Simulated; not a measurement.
## Formation energy and levels of the hydrogen interstitial H_i (antibonding, by N) in GaN (P6_3mc)

Wanted: the transition levels of a hydrogen interstitial in GaN (P6_3mc), from a cell of 72 host atoms with 1 H put in.

Program: an electronic-structure code. Level of theory: place-levels on r2SCAN runs: charge-transition levels and formation energies with image-charge correction and potential alignment at the atomic sites; PAW set soft_1. Results are calculated unless marked as measured.

### Step 1. Starting point

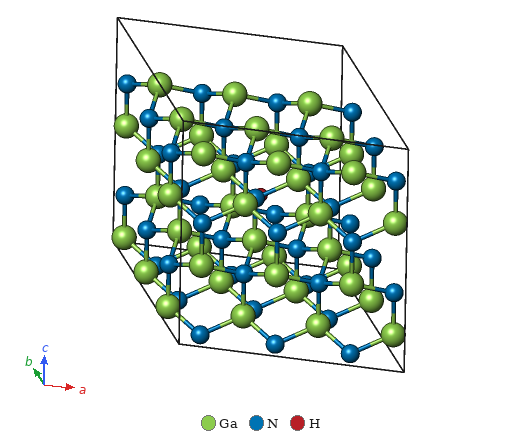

The starting structure, seen slightly off an axis (gallium green, nitrogen blue, hydrogen red). Some periodic images of atoms are drawn too.

The cell holds 73 atoms: 36 Ga, 36 N and 1 H. Its edges and angles: a = 9.836 Å, b = 9.836 Å, c = 10.679 Å, α = 90.0°, β = 90.0°, γ = 120.0°. It derives from GaN (space group P6_3mc). Nearest the centre at fractional (0.614, 0.562, 0.405): H73 at 0.00 Å, N35 at 1.06 Å, Ga58 at 1.92 Å, Ga34 at 1.92 Å, Ga33 at 1.94 Å, N67 at 2.49 Å, N43 at 2.49 Å, N60 at 2.84 Å.

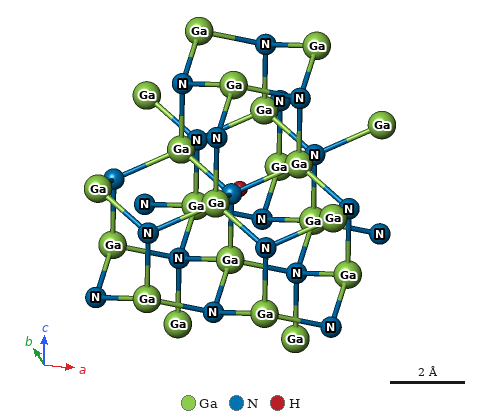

The atoms within 5 Å of the centre.

Structure file:

```xyz
73
Lattice="9.8363 0.0000 0.0000 -4.9182 8.5185 0.0000 0.0000 0.0000 10.6787" Properties=species:S:1:pos:R:3 pbc="T T T"
Ga    1.6394    0.9465    2.6649
Ga    0.0000    1.8930    5.3346
N     1.6394    0.9465    4.6767
N     0.0000    1.8930    2.0070
Ga    1.6394    0.9465    8.0042
Ga    0.0000    1.8930   10.6739
N     1.6394    0.9465   10.0160
N     0.0000    1.8930    7.3464
Ga    0.0000    3.7860    2.6649
Ga   -1.6394    4.7325    5.3346
N     0.0000    3.7860    4.6767
N    -1.6394    4.7325    2.0070
Ga    0.0000    3.7860    8.0042
Ga   -1.6394    4.7325   10.6739
N     0.0000    3.7860   10.0160
N    -1.6394    4.7325    7.3464
Ga   -1.6394    6.6255    2.6649
Ga   -3.2788    7.5720    5.3346
N    -1.6394    6.6255    4.6767
N    -3.2788    7.5720    2.0070
Ga   -1.6394    6.6255    8.0042
Ga   -3.2788    7.5720   10.6739
N    -1.6394    6.6255   10.0160
N    -3.2788    7.5720    7.3464
Ga    4.9182    0.9465    2.6649
Ga    3.2788    1.8930    5.3346
N     4.9182    0.9465    4.6767
N     3.2788    1.8930    2.0070
Ga    4.9182    0.9465    8.0042
Ga    3.2788    1.8930   10.6739
N     4.9182    0.9465   10.0160
N     3.2788    1.8930    7.3464
Ga    3.2788    3.7860    2.6649
Ga    1.6394    4.7325    5.3346
N     3.2788    3.7860    4.6767
N     1.6394    4.7325    2.0070
Ga    3.2788    3.7860    8.0042
Ga    1.6394    4.7325   10.6739
N     3.2788    3.7860   10.0160
N     1.6394    4.7325    7.3464
Ga    1.6394    6.6255    2.6649
Ga    0.0000    7.5720    5.3346
N     1.6394    6.6255    4.6767
N     0.0000    7.5720    2.0070
Ga    1.6394    6.6255    8.0042
Ga    0.0000    7.5720   10.6739
N     1.6394    6.6255   10.0160
N     0.0000    7.5720    7.3464
Ga    8.1969    0.9465    2.6649
Ga    6.5575    1.8930    5.3346
N     8.1969    0.9465    4.6767
N     6.5575    1.8930    2.0070
Ga    8.1969    0.9465    8.0042
Ga    6.5575    1.8930   10.6739
N     8.1969    0.9465   10.0160
N     6.5575    1.8930    7.3464
Ga    6.5575    3.7860    2.6649
Ga    4.9182    4.7325    5.3346
N     6.5575    3.7860    4.6767
N     4.9182    4.7325    2.0070
Ga    6.5575    3.7860    8.0042
Ga    4.9182    4.7325   10.6739
N     6.5575    3.7860   10.0160
N     4.9182    4.7325    7.3464
Ga    4.9182    6.6255    2.6649
Ga    3.2788    7.5720    5.3346
N     4.9182    6.6255    4.6767
N     3.2788    7.5720    2.0070
Ga    4.9182    6.6255    8.0042
Ga    3.2788    7.5720   10.6739
N     4.9182    6.6255   10.0160
N     3.2788    7.5720    7.3464
H     3.2788    4.7864    4.3293
```

The host's dielectric constants go in as inputs: (5.83, 5.83, 6.02) for the electrons alone, (10.10, 10.10, 11.19) with the ions, computed on the host (DFPT, PBEsol, on the r2SCAN cell), and a cell off the functional's own equilibrium shifts the ionic part.

The relaxed host is scaled by +3.0 % along all axes; the dielectric constants are those of the unstrained host.

The cell's shortest repeat is 9.8 Å.

### Step 2. Charge states

A transition level is the Fermi level at which two charge states cost the same, so each charge needs its own total energy, at its own relaxed structure.

Each atom starts 0.05 Å or so off its site in a random direction: a symmetric start keeps its symmetry, and would miss off-centre moves and Jahn–Teller distortions. Forces are taken at one point at (¼, ¼, ¼). The cell holds 1 electron more than the neutral one, with a uniform background that keeps it neutral on the whole.

The sampling was tested on the host first: at the k-points planned (1x1x1 shifted 0.25 0.25 0.25) its energy lies -0.022 eV an atom from the dense-mesh value, a large miss, so this sampling is coarse for the host.

One state's input; the others differ in charge, spin, start and seed, and in occupations where the table says so.

qm1.relax/input.yaml

```yaml
crystal:
  lattice:
    - [3.27877072, 0.0, 0.0]
    - [-1.63938536, 2.83949874, 0.0]
    - [0.0, 0.0, 5.33934656]
  atoms:
    - { symbol: Ga, position: [0.66666667, 0.33333333, 0.49910624] }
    - { symbol: Ga, position: [0.33333333, 0.66666667, 0.99910624] }
    - { symbol: "N", position: [0.66666667, 0.33333333, 0.87589376] }
    - { symbol: "N", position: [0.33333333, 0.66666667, 0.37589376] }
  supercell: [3, 3, 2]
  defects:
    - { interstitial: { symbol: H, position: [0.614274, 0.561881, 0.405413] } }
total_charge: -1
basis:
  ecutwfc: 500
  xc_grid: 2
hamiltonian:
  xc: r2scan
  pseudopotentials: { kind: paw, paw: { folder: soft_1 } }
kpoints:
  mp_grid: { grid: [1, 1, 1], shift: [0.25, 0.25, 0.25] }
scf:
  occupations: { method: fixed }
  max_iter: 80
output:
  forces: true
  charged_corrections: { epsilon: [5.83, 5.83, 6.02], static_epsilon: [10.1, 10.1, 11.19] }
relax:
  f_tol: 0.02
  max_steps: 80
  random_displacement: { amplitude: 0.05, seed: 4203 }
checkpoint:
  write: "../qm1.relax.run"
  compress: false
  write_wavefunctions: true
  write_every: 100000
```

On the command line:

```bash
$ dft run input.yaml --threads 4 --pin off --max-ram 15073MiB --backend cpu --events-out ev --progress --plain --runs-dir out
```

Defect states can disperse in a cell of this size, so the energy is taken again at a 2×2×2 shifted mesh, on the relaxed structure.

The run of this state that the levels use, under r2SCAN:

qm1.point/input.yaml

```yaml
crystal:
  checkpoint: "../qm1.relax.run"
  host: checkpoint
total_charge: -1
basis:
  ecutwfc: 500
  xc_grid: 2
hamiltonian:
  xc: r2scan
  pseudopotentials: { kind: paw, paw: { folder: soft_1 } }
kpoints:
  mp_grid: { grid: [2, 2, 2], shift: [0.5, 0.5, 0.5] }
scf:
  occupations: { method: fermi_dirac, width: 0.01 }
  max_iter: 80
output:
  forces: true
  eigenvalues: true
  charged_corrections:
    epsilon: [5.83, 5.83, 6.02]
    static_epsilon: [10.1, 10.1, 11.19]
    defect_position: [0.614274, 0.561881, 0.405413]
  eigenstates: { localisation: true }
  populations: true
  band_densities: [{ bands: [v1, v1] }, { bands: [c1, c1] }]
  write_density: true
  write_potential: true
  volumetric_format: npy
checkpoint:
  read: "../qm1.relax.run"
  write: "../qm1.point.run"
  compress: false
  write_wavefunctions: false
  write_every: 100000
```

Relaxations under r2SCAN at one point at (¼, ¼, ¼); times on 4 threads of Arm Neoverse V2, shared host:

```
charge  moment (μB)  occupations    outcome  steps  largest displacement against the far atoms (Å)     time
    −1            0        fixed  converged     15                                            0.90  6.8 min
     0            1        fixed  converged     14                                            0.68   15 min
    +1            0        fixed  converged     11                                            0.28  4.9 min
```

Single points under r2SCAN at a 2×2×2 shifted mesh; times on 4 threads of Arm Neoverse V2, shared host:

```
charge  moment (μB)  occupations    outcome     time
    −1            0  fermi-dirac  converged  3.3 min
     0            1  fermi-dirac  converged  6.3 min
    +1            0  fermi-dirac  converged  2.6 min
```

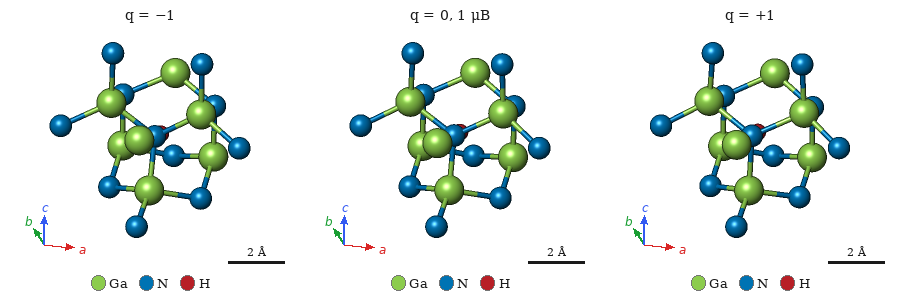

The structures near the centre after relaxation with r2SCAN, by charge. Bonds to atoms that aren't drawn are left out.

Distances (Å) from H73 to the nearest atoms after relaxation with r2SCAN:

```
charge  moment (μB)      1.       2.       3.       4.       5.       6.
    −1            0  N 1.03   N 2.17   N 2.19  Ga 2.23  Ga 2.32  Ga 2.34
     0            1  N 1.03   N 2.20  Ga 2.20   N 2.21  Ga 2.22  Ga 2.23
    +1            0  N 1.04  Ga 2.12  Ga 2.12  Ga 2.15   N 2.34   N 2.34
```

### Step 3. place-levels, r2SCAN

A charged cell interacts with its images and the background, and its potential has another zero than the host's. place-levels removes the first by a point-charge model, screened by the static dielectric constant since the ions have relaxed around the charge, and the second by comparing potentials at atoms far from the defect.

The host is a run of the defect-free crystal in the same cutoffs, grids and k-points, so that basis and sampling errors cancel in part in the differences. The host is run in a cell of 4 atoms on a matching mesh. Its band edges are searched through the zone by a band path, so the gap is smaller than, or equal to, that on the mesh. Chemical potentials are energies per atom of H (H2 molecule), run with the same functional and cutoff.

levels.point.yaml

```yaml
host:
  run: host.point.run
states: [qm1.point.run, q0_M1.point.run, qp1.point.run]
geometry_from:
  qm1.point.run: qm1.relax.run
  q0_M1.point.run: q0_M1.relax.run
  qp1.point.run: qp1.relax.run
  host.point.run: host.relax.run
chemical_potentials:
  H:
    energy: -15.945394
    dataset: "<sha256 of the dataset>"
epsilon: [5.83, 5.83, 6.02]
static_epsilon: [10.1, 10.1, 11.19]
vertical:
  - { from: qm1.point.run, to: qm1.point_neutral.run }
  - { from: qp1.point.run, to: qp1.point_neutral.run }
```

On the command line:

```bash
$ dft place-levels levels.point.yaml -- --threads 4 --pin off --max-ram 15073MiB
```

Numbers of over 12 decimals in the logs are rounded to 6 here.

The log of the run:

```text
[... repeated set-up lines and file paths are left out, and long positions are rounded to six places ...]
(+1/0) 2.425 eV above the valence edge (+2.692 eV without the band-filling correction), in the conduction band
(0/-1) 2.559 eV above the valence edge (+2.960 eV without the band-filling correction), in the conduction band
formation energy of charge +1: -0.320 eV with the Fermi level at the valence edge
formation energy of charge 0: +2.105 eV with the Fermi level at the valence edge
formation energy of charge -1: +4.665 eV with the Fermi level at the valence edge
vertical -1 to 0: no energy, since no alignment is typed
  the change from vertical[0].from (qm1.point.run) to vertical[0].to (qm1.point_neutral.run): by its potential at epsilon [5.83, 5.83, 6.02] it stands at 0.497 0.292 0.502, with an rms radius of about 2.3 Å (1.2 1.5 1.3 Å across the planes of the cell's [...]
vertical +1 to 0: no energy, since no alignment is typed
  the change from vertical[1].from (qp1.point.run) to vertical[1].to (qp1.point_neutral.run): by its potential at epsilon [5.83, 5.83, 6.02] it stands at 0.459 0.159 0.492, with an rms radius of about 5.7 Å (3.1 3.2 3.6 Å across the planes of the cell's [...]
  edges by r2scan, gap 1.734 eV; the host is sampled to repeats of 19.67 Å
  the defect's cells are sampled to repeats of 19.67 Å, like sampling
  charge +1: -150370.8487 eV with its correction of +0.209 eV, at epsilon [10.1, 10.1, 11.19], aligned at sites: +0.0052 eV, mean over 34 atomic sites at or beyond 4.92 Å from the defect at [0.6143, 0.5619, 0.4054], with -0.000042 for the charge's moments and [...]
  charge 0: +0.000 eV for its dipole among its images, +0.000 omitted
  charge -1: -150348.8287 eV with its correction of +0.140 eV, at epsilon [10.1, 10.1, 11.19], aligned at sites: +0.0638 eV, mean over 34 atomic sites at or beyond 4.92 Å from the defect at [0.6143, 0.5619, 0.4054], with +0.000000 for the charge's moments and [...]
  of states[2] (qp1.point.run): it parts from the run at its places by a charge that spreads by about 3.2 Å along one vector (1.5 Å or more is wide), by its potential at epsilon [5.83, 5.83, 6.02], taken for that of held ions (one typed too small widens it), [...]
  of states[1] (q0_M1.point.run): a band-filling correction moves a carrier to the host's band edge, which changes its energy by -0.266 eV; its displacements don't fall off away from the defect: farther atoms stand 0.014 Å off the host's places. [...]
  of states[0] (qm1.point.run): it parts from the run at its places by a charge that spreads by about 1.5 Å along one vector (1.5 Å or more is wide), by its potential at epsilon [5.83, 5.83, 6.02], taken for that of held ions (one typed too small widens it), [...]
  of vertical[0].from (qm1.point.run): its displacements don't fall off away from the defect: farther atoms stand 0.022 Å off the host's places. [...]
  of vertical[0].to (qm1.point_neutral.run): its displacements don't fall off away from the defect: farther atoms stand 0.022 Å off the host's places. [...]
  of vertical[1].from (qp1.point.run): it parts from the run at its places by a charge that spreads by about 3.2 Å along one vector (1.5 Å or more is wide), by its potential at epsilon [5.83, 5.83, 6.02], taken for that of held ions (one typed too small [...]
  of vertical[1].to (qp1.point_neutral.run): its moments are held at its close (magnetization.spin_locking), by a field of 0.282 eV a Bohr magneton, and its energy and levels are of the state that this holds: a run that lets them go can end lower; [...]
```

Wall time 0.28 s (4 threads of Arm Neoverse V2, shared host).

Levels between the charges placed, in eV above the valence top:

```
        gap (eV)  (+1/0)  (0/−1)
r2SCAN      1.73    2.43    2.56
```

Corrections by state:

```
charge  moment (μB)  image terms and alignment (eV)  band filling (eV)                                  ε used  over the lowest of its charge, as the program ranks them, band filling apart (eV)
    +1          0.0                           0.209                  -  principal values (10.10, 10.10, 11.19)                                                                              0.000
     0          1.0                           0.000             -0.266                                       -                                                                              0.000
    −1          0.0                           0.140             -0.667  principal values (10.10, 10.10, 11.19)                                                                              0.000
```

The charged structures listed were also run neutral, and place-levels reads from each pair, by the potential or the spins, how wide the charge is by which they differ; that can be the carrier of either run.

```
charge  rms radius (Å)  spread where it is widest against the cell (Å)  wide from (Å)  reading
    +1             5.7                                            3.21           1.48     wide
    −1             2.3                                            1.52           1.48     wide
```

The neutral runs of these pairs need not share the spin of the lowest neutral state, and very wide values only mean spread over the cell.

From the program's caveats on the states, each cut to its opening words:

- charge +1: it parts from the run at its places by a charge that spreads by about 3.2 Å along one vector (1.5 Å or more is wide), by its potential at epsilon [5.83, 5.83, [...]
- charge 0 (1 μB): a band-filling correction moves a carrier to the host's band edge, which changes its energy by -0.266 eV
- charge 0 (1 μB): its displacements don't fall off away from the defect: farther atoms stand 0.014 Å off the host's places
- charge 0 (1 μB): flagged: stability check not made
- charge −1: it parts from the run at its places by a charge that spreads by about 1.5 Å along one vector (1.5 Å or more is wide), by its potential at epsilon [5.83, 5.83, [...]
- charge −1: a band-filling correction moves a carrier to the host's band edge, which changes its energy by -0.667 eV
- charge −1: the host's ions (past the first shell or, of a walk that freed a part, those that it held) aren't shown at rest: they stand up to 0.199 Å off their sites, 1.09 [...]
- charge −1: its displacements don't fall off away from the defect: farther atoms stand 0.022 Å off the host's places

The host's formation energy from the elements is -0.602 eV per atom at this strain; it sets how far the chemical potentials can move.

Limit set by the element alone; other compounds of these elements are not counted. Chemical potentials from the elements' reference states: Ga 0.00 eV, N -1.20 eV, H 0.00 eV. Formation energies (Ga-rich), with the Fermi level at the valence top and at the conduction bottom (gap 1.73 eV):

```
charge  at valence top (eV)  at conduction bottom (eV)  correction included (eV)
    +1                -0.32                       1.41                      0.21
     0                 2.11                       2.11                     -0.27
    −1                 4.66                       2.93                     -0.53
```

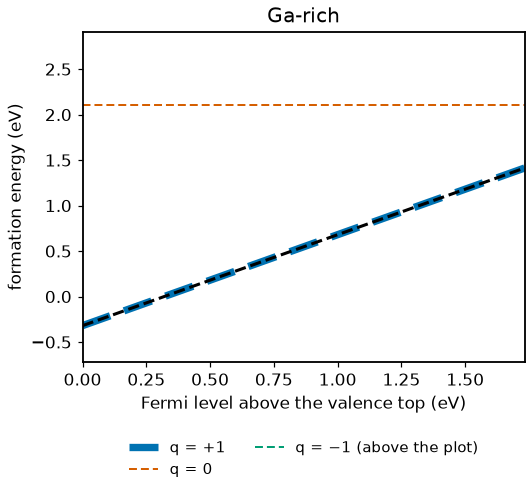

Formation energy against Fermi level; the thick line follows the lowest charge state.

Limit set by the element alone; other compounds of these elements are not counted. Chemical potentials from the elements' reference states: N 0.00 eV, Ga -1.20 eV, H 0.00 eV. Formation energy by charge state (N-rich; gap 1.73 eV):

```
charge  at valence top (eV)  at conduction bottom (eV)  correction included (eV)
    +1                -0.32                       1.41                      0.21
     0                 2.11                       2.11                     -0.27
    −1                 4.66                       2.93                     -0.53
```

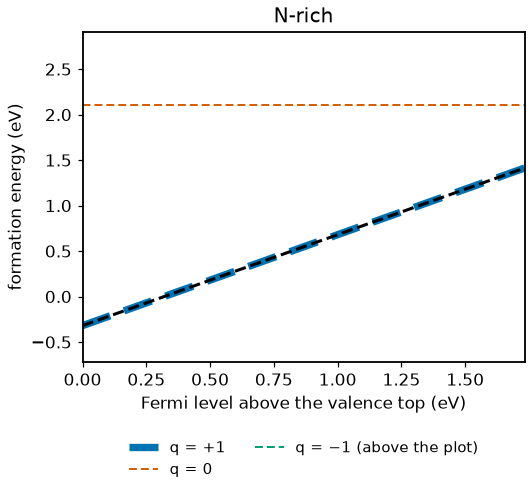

Formation energy against Fermi level; the thick line follows the lowest charge state.

### Step 4. The same at the relaxations' own k-points

The relaxations' own energies give the levels at their sampling, for comparison.

levels.relax_mesh.yaml

```yaml
host:
  run: host.relax.run
states: [qm1.relax.run, q0_M1.relax.run, qp1.relax.run]
chemical_potentials:
  H:
    energy: -15.945394
    dataset: "<sha256 of the dataset>"
```

On the command line:

```bash
$ dft place-levels levels.relax_mesh.yaml -- --threads 4 --pin off --max-ram 15073MiB
```

The log of the run:

```text
[...]
formation energy of charge +1: -0.308 eV with the Fermi level at the valence edge
formation energy of charge 0: +2.098 eV with the Fermi level at the valence edge
formation energy of charge -1: +4.512 eV with the Fermi level at the valence edge
  edges by r2scan, gap 1.743 eV; the host is sampled to repeats of 14.52 Å
[... the lines on each state left out ...]
```

It took 0.1 s on 4 threads.

Levels between neighbouring charges, in eV above the valence top:

```
                        gap (eV)  (+1/0)  (0/−1)
one point at (¼, ¼, ¼)      1.74    2.41    2.41
  a 2×2×2 shifted mesh      1.73    2.43    2.56
```

Going from one point at (¼, ¼, ¼) to a 2×2×2 shifted mesh moves formation energies against the elements by up to 0.15 eV; band-filling terms, which differ between samplings, are in these energies.

### Step 5. Results

```json
{"gap of the host": "1.73 eV (r2SCAN)", "level (plus 1/0)": "2.43 eV above the valence top, past the conduction bottom (2.69 eV above the valence top without the band-filling term)", "level (0/minus 1)": "2.56 eV above the valence top, past the conduction bottom (2.96 eV above the valence top without the band-filling term)", "lowest of the charges placed, just above the valence top (0.02 eV)": "+1", "lowest of the charges placed, just below the conduction bottom (0.02 eV)": "+1", "lowest formation energy at mid-gap of the charges run, Ga-rich": "0.55 eV", "lowest formation energy at mid-gap of the charges run, N-rich": "0.55 eV"}
```

In words: Of the charges placed (−1, 0 and +1), +1 is the lowest from 0.02 eV above the valence top to 0.02 eV below the conduction bottom, a gap of 1.73 eV. Charges above +1 were not placed, so these runs say nothing of levels that involve them. States placed: +1 at 0 μB; 0 at 1 μB; −1 at 0 μB. Other spin states or structures, where not listed, weren't placed. The program finds carriers beyond a band edge of the host and adds a band-filling term at charge −1 (-0.67 eV) and 0 (-0.27 eV); steps to such a charge show no bound level, and a defect level inside a band would be read the same way. At charge −1 the atom put in ends up to 0.8 Å from its starting place, so the name tells the start alone and the levels can join different sites. H is taken at its element; compounds, which aren't counted here, bound the chemical potentials and would shift these formation energies. Going from one point at (¼, ¼, ¼) to a 2×2×2 shifted mesh moves formation energies against the elements by up to 0.15 eV; band-filling terms, which differ between samplings, are in these energies. What this leaves open: r2SCAN makes the gap too small and tends to spread out bound carriers; where a gas molecule sets a chemical potential or the host's formation energy, its binding is uncorrected; force components of up to 0.36 eV/Å remain in a run at the final settings.

[Logs are printed without paths, hosts, clocks, repeated set-up lines and the standing remarks that a program may print on its own settings, such as how far it seeks lower states.]

[Hosts, paths, dates, database ids (printed as entryN), source tags and the programs' standing remarks are cut or masked in the printed files.]

[Where a table of states has a column of steps, it counts the stored structures, which are thinned; the runs took as many ionic steps or more.]

[A defect's name tells the site on which it was built; relaxed atoms can leave that site.]

[For some hosts the program warned that the k-mesh of the response run may be too coarse for force constants and the static dielectric constant; such warnings are not shown here.]
